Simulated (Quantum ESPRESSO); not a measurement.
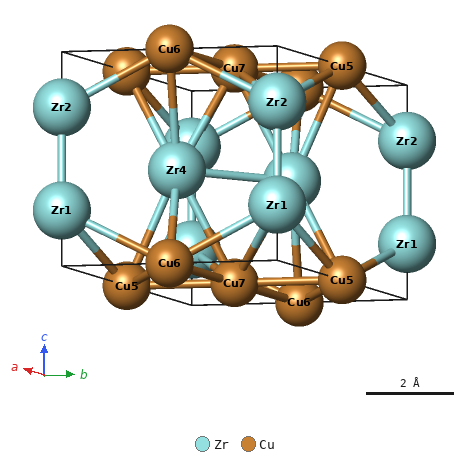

Fig. 1: The input geometry (ball-and-stick view of the cell of the calculation, seen at an oblique angle; atoms are numbered from 1 in the order of the input). An atom can appear more than once, as a periodic image.

**Zr$_{4}$Cu$_{3}$: fields calculation (part 1 of 2)**

- system: Zr$_{4}$Cu$_{3}$ (P6/mmm, 7 atoms in the cell)
- method: Kohn-Sham DFT of a periodic cell, PBE, GBRV 1.5 LDA, no spin polarisation (Quantum ESPRESSO 7.5)

The structure was made by swapping elements on the sites of another compound; it need not be a known phase.

Output
```
This program is part of the open-source Quantum ESPRESSO suite
     for quantum simulation of materials; please cite
         "P. Giannozzi et al., J. Phys.:Condens. Matter 21 395502 (2009);
         "P. Giannozzi et al., J. Phys.:Condens. Matter 29 465901 (2017);
         "P. Giannozzi et al., J. Chem. Phys. 152 154105 (2020);
          URL
     in publications or presentations arising from this work. More details at

     IMPORTANT: XC functional enforced from input :
     Exchange-correlation= PBE
                           (   1   4   3   4   0   0   0)
     Any further DFT definition will be discarded
     Please, verify this is what you really want

     Message from routine setup:
     using ibrav=0 with symmetry is DISCOURAGED, use correct ibrav instead

     G-vector sticks info
     --------------------
     sticks:   dense  smooth     PW     G-vecs:    dense   smooth      PW
     Sum        2245    1135    313                87287    30815    4787

     Using Slab Decomposition

     bravais-lattice index     =            0
     lattice parameter (alat)  =       9.5168  a.u.
     unit-cell volume          =     757.4771 (a.u.)^3
     number of atoms/cell      =            7
     number of atomic types    =            2
     number of electrons       =       105.00
     number of Kohn-Sham states=           67
     kinetic-energy cutoff     =      45.0000  Ry
     charge density cutoff     =     360.0000  Ry
     scf convergence threshold =      1.4E-09
     mixing beta               =       0.5000
     number of iterations used =            8  plain     mixing
     Exchange-correlation= PBE
                           (   1   4   3   4   0   0   0)

     celldm(1)=   9.516832  celldm(2)=   0.000000  celldm(3)=   0.000000
     celldm(4)=   0.000000  celldm(5)=   0.000000  celldm(6)=   0.000000

     crystal axes: (cart. coord. in units of alat)
               a(1) = (   1.000000   0.000000   0.000000 )
               a(2) = (  -0.500000   0.866025   0.000000 )
               a(3) = (   0.000000   0.000000   1.014756 )

     reciprocal axes: (cart. coord. in units 2 pi/alat)
               b(1) = (  1.000000  0.577350 -0.000000 )
               b(2) = (  0.000000  1.154701  0.000000 )
               b(3) = (  0.000000 -0.000000  0.985458 )

     PseudoPot. # 1 for Zr read from file:
     zr_lda_v1.uspp.F.UPF
     Pseudo is Ultrasoft + core correction, Zval = 12.0
     Generated by new atomic code, or converted to UPF format
     Using radial grid of  887 points,  6 beta functions with:
                l(1) =   0
                l(2) =   0
                l(3) =   1
                l(4) =   1
                l(5) =   2
                l(6) =   2
     Q(r) pseudized with  6 coefficients,  rinner =    1.200   1.200   1.200
                                                       1.200   1.200

     PseudoPot. # 2 for Cu read from file:
     cu_lda_v1.2.uspp.F.UPF
     Pseudo is Ultrasoft + core correction, Zval = 19.0
     Generated by new atomic code, or converted to UPF format
     Using radial grid of  867 points,  6 beta functions with:
                l(1) =   0
                l(2) =   0
                l(3) =   1
                l(4) =   1
                l(5) =   2
                l(6) =   2
     Q(r) pseudized with  8 coefficients,  rinner =    1.150   1.150   1.150
                                                       1.150   1.150

     atomic species   valence    mass     pseudopotential
     Zr               12.00    91.22400     Zr( 1.00)
     Cu               19.00    63.54600     Cu( 1.00)

     24 Sym. Ops., with inversion, found

   Cartesian axes

     site n.     atom                  positions (alat units)
         1        Zr     tau(   1) = (   0.0000000   0.0000000   0.2635153  )
         2        Zr     tau(   2) = (   0.0000000   0.0000000   0.7512408  )
         3        Zr     tau(   3) = (  -0.0000000   0.5773503   0.5073781  )
         4        Zr     tau(   4) = (   0.5000000   0.2886751   0.5073781  )
         5        Cu     tau(   5) = (   0.5000000   0.0000000   0.0000000  )
         6        Cu     tau(   6) = (  -0.2500000   0.4330127   0.0000000  )
         7        Cu     tau(   7) = (   0.2500000   0.4330127   0.0000000  )

     number of k points=    21  Marzari-Vanderbilt smearing, width (Ry)=  0.0100
                       cart. coord. in units 2pi/alat
        k(    1) = (   0.0000000   0.0000000   0.0000000), wk =   0.0111111
        k(    2) = (   0.0000000   0.0000000   0.1970917), wk =   0.0222222
        k(    3) = (   0.0000000   0.0000000   0.3941834), wk =   0.0222222
        k(    4) = (   0.0000000   0.1924501   0.0000000), wk =   0.0666667
        k(    5) = (   0.0000000   0.1924501   0.1970917), wk =   0.1333333
        k(    6) = (   0.0000000   0.1924501   0.3941834), wk =   0.1333333
        k(    7) = (   0.0000000   0.3849002   0.0000000), wk =   0.0666667
        k(    8) = (   0.0000000   0.3849002   0.1970917), wk =   0.1333333
        k(    9) = (   0.0000000   0.3849002   0.3941834), wk =   0.1333333
        k(   10) = (   0.0000000  -0.5773503   0.0000000), wk =   0.0333333
        k(   11) = (   0.0000000  -0.5773503   0.1970917), wk =   0.0666667
        k(   12) = (   0.0000000  -0.5773503   0.3941834), wk =   0.0666667
        k(   13) = (   0.1666667   0.2886751   0.0000000), wk =   0.0666667
        k(   14) = (   0.1666667   0.2886751   0.1970917), wk =   0.1333333
        k(   15) = (   0.1666667   0.2886751   0.3941834), wk =   0.1333333
        k(   16) = (   0.1666667   0.4811252   0.0000000), wk =   0.1333333
        k(   17) = (   0.1666667   0.4811252   0.1970917), wk =   0.2666667
        k(   18) = (   0.1666667   0.4811252   0.3941834), wk =   0.2666667
        k(   19) = (   0.3333333   0.5773503   0.0000000), wk =   0.0222222
        k(   20) = (   0.3333333   0.5773503   0.1970917), wk =   0.0444444
        k(   21) = (   0.3333333   0.5773503   0.3941834), wk =   0.0444444

     Dense  grid:    87287 G-vectors     FFT dimensions: (  60,  60,  60)

     Smooth grid:    30815 G-vectors     FFT dimensions: (  45,  45,  45)

     Check: negative core charge=   -0.000001

     Initial potential from superposition of free atoms

     starting charge     101.9928, renormalised to     105.0000

     negative rho (up, down):  2.471E-01 0.000E+00
     Starting wfcs are   91 randomized atomic wfcs

     Self-consistent Calculation

     iteration #  1     ecut=    45.00 Ry     beta= 0.50
     Davidson diagonalization with overlap
     ethr =  1.00E-02,  avg # of iterations =  2.0

     negative rho (up, down):  2.434E-01 0.000E+00

     total energy              =   -1609.53400241 Ry
     estimated scf accuracy    <       1.71293615 Ry

     iteration #  2     ecut=    45.00 Ry     beta= 0.50
     Davidson diagonalization with overlap
     ethr =  1.63E-03,  avg # of iterations =  3.4

     negative rho (up, down):  2.436E-01 0.000E+00

     total energy              =   -1609.02379605 Ry
     estimated scf accuracy    <       6.42015669 Ry

     iteration #  3     ecut=    45.00 Ry     beta= 0.50
     Davidson diagonalization with overlap
     ethr =  1.63E-03,  avg # of iterations =  2.2

     negative rho (up, down):  2.442E-01 0.000E+00

     total energy              =   -1610.09069995 Ry
     estimated scf accuracy    <       1.13416263 Ry

     iteration #  4     ecut=    45.00 Ry     beta= 0.50
     Davidson diagonalization with overlap
     ethr =  1.08E-03,  avg # of iterations =  1.1

     negative rho (up, down):  2.448E-01 0.000E+00

     total energy              =   -1610.14693506 Ry
     estimated scf accuracy    <       0.11526400 Ry

     iteration #  5     ecut=    45.00 Ry     beta= 0.50
     Davidson diagonalization with overlap
     ethr =  1.10E-04,  avg # of iterations =  2.1

     negative rho (up, down):  2.453E-01 0.000E+00

     total energy              =   -1610.15922563 Ry
     estimated scf accuracy    <       0.02049836 Ry

     iteration #  6     ecut=    45.00 Ry     beta= 0.50
     Davidson diagonalization with overlap
     c_bands:  1 eigenvalues not converged
     ethr =  1.95E-05,  avg # of iterations =  4.7

     negative rho (up, down):  2.456E-01 0.000E+00

     total energy              =   -1610.16269918 Ry
     estimated scf accuracy    <       0.00678221 Ry

     iteration #  7     ecut=    45.00 Ry     beta= 0.50
     Davidson diagonalization with overlap
     ethr =  6.46E-06,  avg # of iterations =  2.8

     negative rho (up, down):  2.458E-01 0.000E+00

     total energy              =   -1610.16380982 Ry
     estimated scf accuracy    <       0.00089584 Ry

     iteration #  8     ecut=    45.00 Ry     beta= 0.50
     Davidson diagonalization with overlap
     c_bands:  1 eigenvalues not converged
     ethr =  8.53E-07,  avg # of iterations =  3.4

     negative rho (up, down):  2.458E-01 0.000E+00

     total energy              =   -1610.16394859 Ry
     estimated scf accuracy    <       0.00004649 Ry

     iteration #  9     ecut=    45.00 Ry     beta= 0.50
     Davidson diagonalization with overlap
     ethr =  4.43E-08,  avg # of iterations =  2.7

     negative rho (up, down):  2.458E-01 0.000E+00

     total energy              =   -1610.16395569 Ry
     estimated scf accuracy    <       0.00000221 Ry

     iteration # 10     ecut=    45.00 Ry     beta= 0.50
     Davidson diagonalization with overlap
     ethr =  2.10E-09,  avg # of iterations =  4.6

     negative rho (up, down):  2.458E-01 0.000E+00

     total energy              =   -1610.16395647 Ry
     estimated scf accuracy    <       0.00000027 Ry

     iteration # 11     ecut=    45.00 Ry     beta= 0.50
     Davidson diagonalization with overlap
     ethr =  2.60E-10,  avg # of iterations =  3.2

     negative rho (up, down):  2.458E-01 0.000E+00

     total energy              =   -1610.16395656 Ry
     estimated scf accuracy    <       0.00000040 Ry

     iteration # 12     ecut=    45.00 Ry     beta= 0.50
     Davidson diagonalization with overlap
     ethr =  2.60E-10,  avg # of iterations =  1.0

     negative rho (up, down):  2.458E-01 0.000E+00

     total energy              =   -1610.16395655 Ry
     estimated scf accuracy    <       0.00000009 Ry

     iteration # 13     ecut=    45.00 Ry     beta= 0.50
     Davidson diagonalization with overlap
     ethr =  8.31E-11,  avg # of iterations =  2.0

     negative rho (up, down):  2.458E-01 0.000E+00

     End of self-consistent calculation

          k = 0.0000 0.0000 0.0000 (  3843 PWs)   bands (ev):

   -95.4685 -95.4596 -95.4596 -53.3035 -53.2930 -53.2930 -53.2534 -53.2526
   -53.2436 -53.2435 -53.2183 -53.2183 -31.6433 -31.4031 -31.3589 -30.8359
   -10.9100  -9.9913  -9.9913  -9.6993  -9.6893  -9.6893  -9.4739  -8.9845
    -8.9845  -8.9840  -8.9840  -7.7377   9.4082  12.2382  12.4824  12.4824
    12.8252  12.8929  13.2186  13.2186  13.6718  13.6718  14.0583  14.0583
    14.1023  14.2779  14.2779  14.5619  14.5619  14.9245  15.1297  15.3322
    15.3322  15.6228  15.6412  16.0232  16.8038  16.8038  16.8096  16.8096
    18.6875  18.6875  19.7466  19.7466  21.9452  21.9452  22.5705  23.2308
    23.2387  23.2388  23.5508

          k = 0.0000 0.0000 0.1971 (  3903 PWs)   bands (ev):

   -95.4685 -95.4597 -95.4597 -53.3035 -53.2930 -53.2930 -53.2534 -53.2525
   -53.2436 -53.2436 -53.2184 -53.2184 -31.6389 -31.4031 -31.3206 -30.8839
   -10.6637  -9.9907  -9.9907  -9.7031  -9.6606  -9.6606  -9.4738  -9.0618
    -9.0618  -8.9393  -8.9393  -8.0646   9.6747  12.2928  12.4151  12.4151
    12.7458  12.8518  13.2376  13.2376  13.5197  13.5197  14.0608  14.0608
    14.1005  14.2812  14.2812  14.2837  14.8084  14.8084  14.9244  15.6640
    15.6640  15.8927  16.0884  16.6893  16.6893  16.7931  16.7931  16.8136
    18.6925  18.6925  19.5892  19.5892  21.7551  21.7551  22.1766  22.3161
    22.3373  22.3373  23.8889

          k = 0.0000 0.0000 0.3942 (  3854 PWs)   bands (ev):

   -95.4684 -95.4597 -95.4597 -53.3035 -53.2930 -53.2930 -53.2534 -53.2525
   -53.2436 -53.2436 -53.2183 -53.2183 -31.6330 -31.4031 -31.2261 -30.9931
   -10.0450  -9.9897  -9.9897  -9.7097  -9.6055  -9.6055  -9.4736  -9.1414
    -9.1414  -8.9212  -8.9212  -8.8095  10.2625  12.2962  12.2962  12.3519
    12.5552  12.6767  13.2684  13.2684  13.3735  13.3735  13.4054  14.0658
    14.0658  14.0983  14.2902  14.2902  14.9243  15.3818  15.3818  16.1419
    16.1419  16.2173  16.3479  16.3479  16.7356  16.7356  17.0217  18.5269
    18.7103  18.7103  19.3172  19.3172  20.5876  20.9177  21.4735  21.4735
    21.4989  21.4989  24.5865

          k = 0.0000 0.1925 0.0000 (  3883 PWs)   bands (ev):

   -95.4679 -95.4602 -95.4597 -53.2994 -53.2918 -53.2901 -53.2554 -53.2520
   -53.2441 -53.2436 -53.2237 -53.2193 -31.6264 -31.4159 -31.3637 -30.8359
   -10.9172 -10.0831 -10.0216  -9.7044  -9.5720  -9.5466  -9.4883  -9.0930
    -9.0066  -8.9842  -8.9631  -7.7382   9.6710  12.3354  12.4477  12.5692
    12.8115  12.9324  13.1431  13.2558  13.5665  13.6926  13.8378  13.9349
    13.9779  14.0987  14.2601  14.3594  14.5192  14.8452  14.9869  15.5095
    15.5314  15.5641  15.8643  16.1551  16.4045  16.6750  17.0810  17.4688
    18.3908  18.9966  19.5209  19.6983  21.7967  21.9401  22.0688  23.0675
    23.1732  23.3664  23.4009

          k = 0.0000 0.1925 0.1971 (  3864 PWs)   bands (ev):

   -95.4679 -95.4602 -95.4597 -53.2994 -53.2918 -53.2901 -53.2554 -53.2520
   -53.2441 -53.2436 -53.2237 -53.2193 -31.6225 -31.4158 -31.3249 -30.8840
   -10.6726 -10.0772 -10.0150  -9.7108  -9.5486  -9.5225  -9.4883  -9.1003
    -9.0662  -8.9861  -8.9572  -8.0642   9.9231  12.3625  12.4419  12.5162
    12.7812  12.8416  13.1462  13.2698  13.4928  13.5448  13.8796  13.9766
    14.0014  14.0231  14.2659  14.3599  14.5754  14.9424  15.1013  15.2895
    15.5755  15.7898  16.0106  16.5945  16.6865  16.8904  17.0871  17.5093
    18.4011  19.0220  19.3633  19.4621  21.5366  21.7514  21.8473  22.1972
    22.2582  22.4038  23.7429

          k = 0.0000 0.1925 0.3942 (  3849 PWs)   bands (ev):

   -95.4679 -95.4602 -95.4597 -53.2994 -53.2918 -53.2901 -53.2554 -53.2520
   -53.2441 -53.2436 -53.2237 -53.2193 -31.6173 -31.4158 -31.2297 -30.9931
   -10.0859 -10.0680  -9.9796  -9.7204  -9.5003  -9.4890  -9.4734  -9.1425
    -9.1245  -9.0191  -8.9439  -8.8055  10.4657  12.3313  12.4160  12.5047
    12.5875  12.7294  13.1989  13.2977  13.3817  13.3993  13.4691  13.9387
    14.0059  14.0274  14.2241  14.2763  14.6331  15.1642  15.3819  15.4583
    16.0048  16.0513  16.4994  16.6777  16.6801  17.0496  17.7368  18.3657
    18.4440  18.9985  19.1187  19.3352  20.3320  20.8853  20.9974  21.3460
    21.6009  21.7986  23.8135

          k = 0.0000 0.3849 0.0000 (  3864 PWs)   bands (ev):

   -95.4666 -95.4615 -95.4597 -53.2956 -53.2824 -53.2813 -53.2613 -53.2506
   -53.2455 -53.2436 -53.2381 -53.2211 -31.5827 -31.4506 -31.3740 -30.8358
   -10.9351 -10.1960  -9.9444  -9.7061  -9.5259  -9.3863  -9.3708  -9.3335
    -9.0725  -8.9847  -8.9209  -7.7393  10.3701  12.1692  12.6204  12.8218
    12.9192  12.9313  13.1120  13.2481  13.3631  13.5222  13.6511  13.7446
    13.7632  13.7729  13.7804  14.2402  14.2724  14.6375  14.8980  15.2211
    15.7128  15.9251  16.0091  16.5181  16.7019  17.2741  17.4603  17.4977
    17.9307  19.0633  19.5358  19.9684  20.4464  21.6772  22.2913  22.5529
    22.9638  23.0321  23.0544

          k = 0.0000 0.3849 0.1971 (  3850 PWs)   bands (ev):

   -95.4666 -95.4615 -95.4597 -53.2956 -53.2823 -53.2813 -53.2613 -53.2506
   -53.2455 -53.2436 -53.2381 -53.2211 -31.5803 -31.4498 -31.3342 -30.8841
   -10.6957 -10.1873  -9.9324  -9.7157  -9.5271  -9.3661  -9.3482  -9.3189
    -9.0910  -8.9986  -8.9611  -8.0639  10.5836  12.2112  12.6904  12.8035
    12.8048  12.9778  13.0310  13.3627  13.3862  13.5730  13.5782  13.7353
    13.7400  13.8122  13.8581  14.2400  14.2698  14.6516  14.7886  15.3377
    15.7319  16.0374  16.1716  16.6711  16.8344  17.4056  17.5141  17.7275
    17.9163  18.8496  19.2973  20.0831  20.5151  20.8930  21.9296  22.2499
    22.3238  22.5503  23.1135

          k = 0.0000 0.3849 0.3942 (  3867 PWs)   bands (ev):

   -95.4666 -95.4615 -95.4597 -53.2956 -53.2823 -53.2813 -53.2613 -53.2506
   -53.2455 -53.2436 -53.2381 -53.2211 -31.5774 -31.4492 -31.2375 -30.9931
   -10.1730 -10.1489  -9.8609  -9.7309  -9.5289  -9.3322  -9.3181  -9.2410
    -9.1447  -9.0535  -9.0126  -8.8038  11.0163  12.3273  12.6620  12.7509
    12.7736  12.8888  13.1334  13.3707  13.3815  13.4508  13.5014  13.6628
    13.7955  13.8055  14.0443  14.2505  14.2595  14.2672  15.2155  15.6176
    15.7252  16.0772  16.2145  17.0599  17.1225  17.6306  17.9482  18.1078
    18.2682  18.6040  19.3854  19.6131  20.0749  20.3917  21.1050  21.2799
    21.6641  21.7835  22.6614

          k = 0.0000-0.5774 0.0000 (  3848 PWs)   bands (ev):

   -95.4655 -95.4626 -95.4597 -53.2952 -53.2746 -53.2682 -53.2678 -53.2520
   -53.2495 -53.2466 -53.2436 -53.2220 -31.5452 -31.4835 -31.3793 -30.8358
   -10.9452 -10.2390  -9.7686  -9.7012  -9.6210  -9.5504  -9.2661  -9.2512
    -9.1463  -8.9849  -8.8998  -7.7398  11.0374  11.7689  12.6466  12.8622
    13.1023  13.1151  13.1325  13.2161  13.2767  13.3777  13.4247  13.5198
    13.5404  13.5934  13.7805  14.1823  14.2319  14.3458  15.0473  15.3339
    15.7747  15.7802  16.2499  16.7364  17.0024  17.1516  17.1546  17.9449
    18.5967  18.8123  19.0226  19.3167  21.4745  21.6618  22.0236  22.0874
    22.3982  22.9559  23.2111

          k = 0.0000-0.5774 0.1971 (  3854 PWs)   bands (ev):
```

The Quantum ESPRESSO run behind this (7 atoms in its input) needed 75 s (wall time) on one thread of AMD EPYC 9R45 (Zen 5). The host was shared, so the time is rough.
